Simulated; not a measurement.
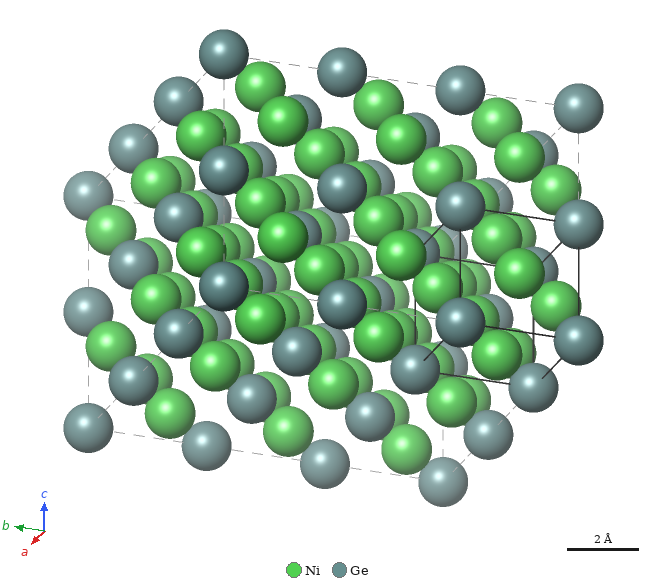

View from a general direction, drawn as a spheres-only model. The structure is repeated 3×3×2 times; solid lines mark one conventional unit cell. Cell: a = 3.600 Å, b = 3.600 Å, c = 3.600 Å, α = 90.00°, β = 90.00°, γ = 90.00°.

Write a short crystallographic description.

Chemical formula Ni3Ge. Space group: Pm-3m (No. 221). Lattice: primitive cubic. This arrangement goes by the name Cu₃Au (L1₂) type. Content of the cell: 3 Ni, 1 Ge (Z = 1). About every Ni there are eight Ni and four Ge in a cuboctahedral arrangement (about 2.5 Å to Ni, 2.5 Å to Ge). Ge bonds to twelve Ni in a cuboctahedral arrangement at about 2.5 Å.

The initial geometry was a structure listed in the Materials Project. The cell was then strained or its atoms displaced on purpose. It was run through an electronic-structure code as a DFT input.

At this level of theory the run's own cell isn't at rest (stretched, at -18 GPa), so its distances can differ from those at equilibrium, the more so the softer the solid.

The run behind this (4 atoms in its input) took 57 s of wall time on 2 threads of Arm Neoverse V2, with a peak memory of 0.71 GiB. The host was shared, so the time is rough. The program was a development build.
